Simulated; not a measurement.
# RuCl+ (septet): trial inputs and their diagnosis

2 inputs are run for RuCl+ (septet) as typed; the log has to tell whether the result can be used and what must change.

Computed with an electronic-structure code, Gaussian basis. Level: the settings change from run to run.

14 further runs of the same task are left out: 4 that didn't finish, 10 set aside as unsound or not needed. Runs told in other sessions of the task aren't counted.

### 1 What is computed

The geometry is a PBE0/def2-TZVP stationary point (not a proven minimum) of the parent state, kept for this charge and spin. No spin-orbit coupling is included. Elements past krypton take def2 core potentials.

2 atoms, charge 1, spin multiplicity 7.

Atoms are counted from 1 here; the program's logs count them from 0.

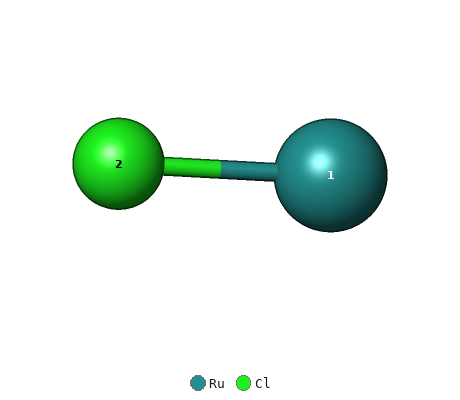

The geometry (ruthenium teal, chlorine green); atoms are numbered from 1 in the order of the file.

### 2 Try 1

in.yaml reads:

```yaml
crystal:
  periodic: [false, false, false]
  atoms:
    - {symbol: Ru, position_ang: [0.000000, 0.000000, 0.000000]}
    - {symbol: Cl, position_ang: [0.000000, 0.000000, 2.280400]}
basis:
  gaussian: {orbitals: def2-SVP, fitting: {mean_field: def2-universal-jkfit}}
total_charge: 1
magnetization: {spin_polarized: false, initial_magnetization: 7}
hamiltonian: {xc: hf}
output: {forces: true, orbitals: {seedname: orbitals}}
```

Command:

```console
$ dft run in.yaml --threads 1 --pin off --events-out ev --progress --plain --max-ram 2393MiB
```

Standard output:

```text
Error: a molecule whose nuclei and cores have a total charge of 33 cannot have a net charge of 1 together with 7 unpaired electrons
```

It took 0.03 s on 1 thread of Arm Neoverse V2, shared host.

**Diagnosis.** The run was refused. The number of unpaired electrons doesn't fit the electron count. Fix: make charge and initial_magnetization agree.

### 3 Try 2

in.yaml reads:

```yaml
crystal:
  periodic: [false, false, false]
  atoms:
    - {symbol: Ru, position_ang: [0.000000, 0.000000, 0.000000]}
    - {symbol: Cl, position_ang: [0.000000, 0.000000, 4.309272]}
basis:
  gaussian: {orbitals: def2-SVP}
total_charge: 1
magnetization: {spin_polarized: false, initial_magnetization: 6}
correlation: {method: ccsd, electrons: valence}
```

The command is unchanged.

Standard output, shortened:

```text
Functional definition: HF
  name "HF"
  cite "Fock, Z. Phys. 61, 126 (1930) doi:10.1007/BF01340294"
  parent pbe
[...]
490 factors; integrals over basis functions are off by at most 3.3e-4 eV
[...]
mean field -15052.56448064 eV, -553.1715416690 hartree, gradient 5.7e-10 eV, S^2 12.000000; 35 other end points of the search recorded, 0 dependent functions left out
[...]
determinant -15052.56448064 eV, -553.1715416690 hartree, with singles and doubles -15062.43914679 eV, -553.5344289565 hartree
determinant -15052.56446611 eV, -553.1715411348 hartree, with singles and doubles -15062.43912705 eV, -553.5344282310 hartree
determinant -15052.55859667 eV, -553.1713254368 hartree, with singles and doubles -15062.43238954 eV, -553.5341806323 hartree
determinant -15052.55657423 eV, -553.1712511138 hartree, with singles and doubles -15062.43020461 eV, -553.5341003375 hartree
[...]
determinant -15052.39487994 eV, -553.1653089580 hartree, with singles and doubles -15062.26885072 eV, -553.5281706913 hartree
determinant -15052.39213444 eV, -553.1652080627 hartree, with singles and doubles -15062.26403426 eV, -553.5279936898 hartree
determinant -15052.38734995 eV, -553.1650322359 hartree, with singles and doubles -15062.25964927 eV, -553.5278325445 hartree
determinant -15052.38715219 eV, -553.1650249686 hartree, with singles and doubles -15062.25985258 eV, -553.5278400157 hartree
5 core orbitals not correlated: weight in the atoms' cores, before any rotation towards them, 1.000 or more for the frozen orbitals, at most 0.000 for the correlated occupied ones
reference -15052.56448064 eV, -553.1715416690 hartree; 14, 8 occupied and 30, 36 virtual orbitals, 490 factors
second order -9.26925952 eV of doubles, -0.14498842 eV of singles
cycle   1  -9.87490347 eV  change    5.8e-7 eV  update   5.0e-6
Total energy: -15062.43938411 eV, -553.5344376780 hartree
```

Run time: 68 s. Hardware: 1 thread of Arm Neoverse V2, shared host.

Diagnosis: The run converged, which proves nothing about the input. The coordinates are scaled by the bohr-ångström factor. The shortest distance is 4.31 Å, against 2.28 Å in the geometry of step 1. Its energy belongs to another geometry. Fix: restore the coordinates in ångström.

### 4 How the runs ended

```
try                  level      ended                                                            cause    time
  1     HF (ROHF)/def2-SVP    refused  the number of unpaired electrons doesn't fit the electron count  0.03 s
  2  CCSD on ROHF/def2-SVP  converged           the coordinates are scaled by the bohr-ångström factor    68 s
```

1 refused, 1 converged. The input that converges on a wrong geometry or spin is the dangerous one: no error points at it, so geometry and ⟨S²⟩ have to be checked.
